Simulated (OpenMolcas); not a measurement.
# Run report: Pr³⁺, multiconfigurational calculation

Pr³⁺, among 8 point charges of −0.5 e at 2.61 Å, cube (Oh), whose field is part of the energies. Computed at this level: state-averaged SS-CASPT2, IPEA shift 0.25, imaginary shift 0.1 hartree, closed shells 5s 5p correlated, active space 2 electrons in the shell 4f, basis ANO-RCC-VDZP, DKH2 scalar Hamiltonian, spin-orbit coupling by RASSI with atomic mean-field integrals (OpenMolcas).

### Input file
```
&GATEWAY
Coord
1

Pr 0.0 0.0 0.0
Basis=ANO-RCC-VDZP
Group=XYZ
NoMove
AngMom=0.0 0.0 0.0
AMFI
XField
4 Angstrom 0
1.506884 1.506884 1.506884 -0.500000
1.506884 1.506884 -1.506884 -0.500000
1.506884 -1.506884 1.506884 -0.500000
1.506884 -1.506884 -1.506884 -0.500000
&SEWARD
&RASSCF
FileOrb=start.orb
Symmetry=1
Spin=3
nActEl=2 0 0
Inactive=15 12
Ras2=0 7
CIRoot=21 21 1
SDav=21
CIMx=300
Iter=120 100
PrWF=0.3
OrbListing=Nothing
MaxOrb=0
>>> COPY $Project.JobIph JOB001
&RASSCF
FileOrb=start.orb
Symmetry=1
Spin=1
nActEl=2 0 0
Inactive=15 12
Ras2=0 7
CIRoot=28 28 1
SDav=28
CIMx=300
Iter=120 100
PrWF=0.3
OrbListing=Nothing
MaxOrb=0
CIOnly
>>> COPY $Project.JobIph JOB002
&RASSI
NrOfJobIphs=2 21 27
1 2 3 4 5 6 7 8 9 10 11 12 13 14 15 16 17 18 19 20 21
1 2 3 4 5 6 7 8 9 10 11 12 13 14 15 16 17 18 19 20 21 22 23 24 25 26 27
IphNames
JOB001
JOB002
EJob
SpinOrbit
DIPRint=1.0
SOCoupling=1000.0
Subsets=2
Property=9
'ANGMOM' 1 'ANGMOM' 2 'ANGMOM' 3 'MLTPL  1' 1 'MLTPL  1' 2 'MLTPL  1' 3
'AMFI' 1 'AMFI' 2 'AMFI' 3
SOProperty=3
'ANGMOM' 1 'ANGMOM' 2 'ANGMOM' 3
>>> COPY JOB001 $Project.JobIph
&CASPT2
Multistate=21 1 2 3 4 5 6 7 8 9 10 11 12 13 14 15 16 17 18 19 20 21
NoMult
Frozen=14 9
IPEA=0.25
Imaginary=0.1
MaxIter=60
WThr=0.0 0.3 0.05
PrWF=0.5
NoMix
>>> COPY JOB002 $Project.JobIph
&CASPT2
Multistate=27 1 2 3 4 5 6 7 8 9 10 11 12 13 14 15 16 17 18 19 20 21 22
23 24 25 26 27
NoMult
Frozen=14 9
IPEA=0.25
Imaginary=0.1
MaxIter=60
WThr=0.0 0.3 0.05
PrWF=0.5
NoMix
```

The file start.orb holds starting orbitals from an earlier step. A driver script formed the levels outside the program, from RASSI's spin-orbit matrix and the CASPT2 energies (for multi-state variants, the effective Hamiltonian), averaged over the components of each term or state. The log and the time are those of the CASPT2 step.

Hardware: 1 CPU thread, shared host.

Command:
```bash
OMP_NUM_THREADS=1 MOLCAS_MEM=2252 MOLCAS_PROJECT=a pymolcas a.inp > a.log  # once for each step of the input, in one work folder
```

### Log (extracts)
```
--- CASPT2 ---
Orbital specifications:
      -----------------------

      Symmetry species                           1   2
                                                ag  au
      Frozen orbitals                           14   9
      Inactive orbitals                          1   3
      Active orbitals                            0   7
      Secondary orbitals                        21  13
      Deleted orbitals                           0   0
      Number of basis functions                 36  32
Type of calculation                        SS-CASPT2
      Fock operator                              state-specific
      IPEA shift                                 0.25
      Real shift                                 0.00
      Imaginary shift                            0.10
      The input orbitals will be transformed to quasi-canonical
Reference energy:       -9230.9183783669
      E2 (Non-variational):      -0.2007644516
      Shift correction:          -0.0002021005
      E2 (Variational):          -0.2009665521
      Total energy:           -9231.1193449190
      Residual norm:              0.0000006505
      Reference weight:           0.94276
      Contributions to the CASPT2 correlation energy
      Active & Virtual Only:         -0.0033884998
      One Inactive Excited:          -0.0513299164
      Two Inactive Excited:          -0.1460460353
Reference energy:       -9230.9183783669
      E2 (Non-variational):      -0.2007619677
      Shift correction:          -0.0002021462
      E2 (Variational):          -0.2009641140
      Total energy:           -9231.1193424808
      Residual norm:              0.0000006594
      Reference weight:           0.94277
      Contributions to the CASPT2 correlation energy
      Active & Virtual Only:         -0.0033893198
      One Inactive Excited:          -0.0513288655
      Two Inactive Excited:          -0.1460437825
::    CASPT2 Root  1     Total energy:  -9231.11934492
::    CASPT2 Root  2     Total energy:  -9231.11934248
::    CASPT2 Root  3     Total energy:  -9231.11931498
::    CASPT2 Root  4     Total energy:  -9231.11906704
::    CASPT2 Root  5     Total energy:  -9231.11902171
::    CASPT2 Root  6     Total energy:  -9231.11894518
::    CASPT2 Root  7     Total energy:  -9231.11892523
::    CASPT2 Root  8     Total energy:  -9231.11884406
::    CASPT2 Root  9     Total energy:  -9231.11893694
::    CASPT2 Root 10     Total energy:  -9231.11893323
::    CASPT2 Root 11     Total energy:  -9231.11894173
::    CASPT2 Root 12     Total energy:  -9231.09684204
::    CASPT2 Root 13     Total energy:  -9231.09683712
::    CASPT2 Root 14     Total energy:  -9231.09681291
::    CASPT2 Root 15     Total energy:  -9231.09681838
::    CASPT2 Root 16     Total energy:  -9231.09719771
::    CASPT2 Root 17     Total energy:  -9231.09721055
::    CASPT2 Root 18     Total energy:  -9231.09720678
::    CASPT2 Root 19     Total energy:  -9231.01109953
::    CASPT2 Root 20     Total energy:  -9231.01109805
::    CASPT2 Root 21     Total energy:  -9231.01109980
--- CASPT2 ---
Orbital specifications:
      -----------------------

      Symmetry species                           1   2
                                                ag  au
      Frozen orbitals                           14   9
      Inactive orbitals                          1   3
      Active orbitals                            0   7
      Secondary orbitals                        21  13
      Deleted orbitals                           0   0
      Number of basis functions                 36  32
Type of calculation                        SS-CASPT2
      Fock operator                              state-specific
      IPEA shift                                 0.25
      Real shift                                 0.00
      Imaginary shift                            0.10
      The input orbitals will be transformed to quasi-canonical
Reference energy:       -9230.8873132509
      E2 (Non-variational):      -0.2016777359
      Shift correction:          -0.0002856384
      E2 (Variational):          -0.2019633742
      Total energy:           -9231.0892766251
      Residual norm:              0.0000002554
      Reference weight:           0.94075
      Contributions to the CASPT2 correlation energy
      Active & Virtual Only:         -0.0059373613
      One Inactive Excited:          -0.0497504418
      Two Inactive Excited:          -0.1459899328
Reference energy:       -9230.8873132509
      E2 (Non-variational):      -0.2017610354
      Shift correction:          -0.0002917864
      E2 (Variational):          -0.2020528218
      Total energy:           -9231.0893660727
      Residual norm:              0.0000002766
      Reference weight:           0.94061
      Contributions to the CASPT2 correlation energy
      Active & Virtual Only:         -0.0059700545
      One Inactive Excited:          -0.0497977790
      Two Inactive Excited:          -0.1459932018
::    CASPT2 Root  1     Total energy:  -9231.08927663
::    CASPT2 Root  2     Total energy:  -9231.08936607
::    CASPT2 Root  3     Total energy:  -9231.08929118
::    CASPT2 Root  4     Total energy:  -9231.08875361
::    CASPT2 Root  5     Total energy:  -9231.08861783
::    CASPT2 Root  6     Total energy:  -9231.08948818
::    CASPT2 Root  7     Total energy:  -9231.08918713
::    CASPT2 Root  8     Total energy:  -9231.08852416
::    CASPT2 Root  9     Total energy:  -9231.08784347
::    CASPT2 Root 10     Total energy:  -9231.03809798
::    CASPT2 Root 11     Total energy:  -9231.03808314
::    CASPT2 Root 12     Total energy:  -9231.03803498
::    CASPT2 Root 13     Total energy:  -9231.03830603
::    CASPT2 Root 14     Total energy:  -9231.03808637
::    CASPT2 Root 15     Total energy:  -9231.01156244
::    CASPT2 Root 16     Total energy:  -9231.01156206
::    CASPT2 Root 17     Total energy:  -9231.00875238
::    CASPT2 Root 18     Total energy:  -9231.00944852
::    CASPT2 Root 19     Total energy:  -9231.00943970
::    CASPT2 Root 20     Total energy:  -9231.01303756
::    CASPT2 Root 21     Total energy:  -9231.01168318
::    CASPT2 Root 22     Total energy:  -9231.01167924
::    CASPT2 Root 23     Total energy:  -9231.01156437
::    CASPT2 Root 24     Total energy:  -9231.01165409
::    CASPT2 Root 25     Total energy:  -9231.01163181
::    CASPT2 Root 26     Total energy:  -9231.01141611
::    CASPT2 Root 27     Total energy:  -9231.01174424
```

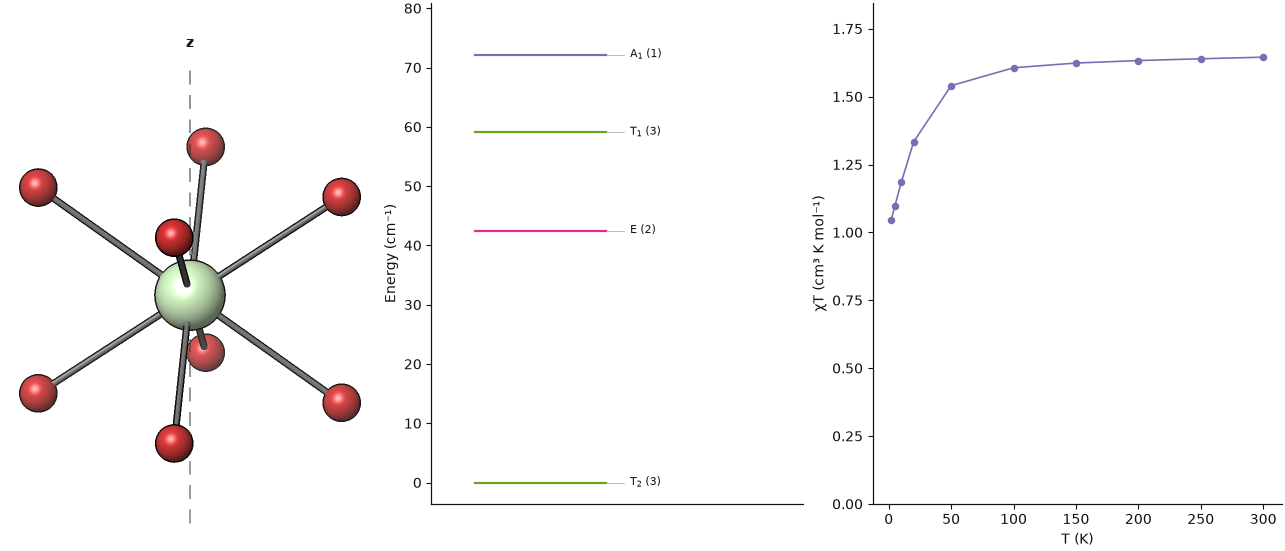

Fig. 1: Pr³⁺ (4f²) among 8 point charges of −0.5 e at 2.61 Å, arranged as: cube (Oh), with its levels and susceptibility. Labels give the representation in O, Td, D4 or D3 as the site allows (double group for half-integer spin) where it could be assigned and, in brackets, the degeneracy; spin-free states, where drawn, share the zero of the spin-orbit levels. Powder susceptibility by Van Vleck's formula. The ground level is T₂, 3-fold degenerate, 97 % from states of spin multiplicity 3 (of the 28 states of multiplicity 1, 27 enter the spin-orbit step), effective J = 4.00, with |mJ| = 3 the largest share (58 %). The next level lies at 43 cm⁻¹ (E). The lowest J multiplet spreads over 72 cm⁻¹. χT is 1.05 cm³ K mol⁻¹ at 2 K and 1.65 at 300 K, an effective moment of 3.63 μB.

### Summary

| quantity | value |
| --- | --- |
| outcome | converged; degenerate states are split by up to 212 cm⁻¹ |
| energy of the lowest spin-free term | −9231.11933 hartree |
| energy of the lowest spin-orbit level | −9231.13150 hartree |
| CASPT2 correlation energy | −0.2010 hartree |
| largest spread among components of a term | 211.6 cm⁻¹ |
| lowest reference weight | 0.926 |
| wall time | 7.9 s |

### Remarks

The components of ¹T1, which symmetry makes degenerate, are split by 212 cm⁻¹ in CASPT2, and those of 3 more by over 50 cm⁻¹. This is an artefact; the levels of such states rest on averages and are uncertain by about as much. Caveats: point charges have no covalency.
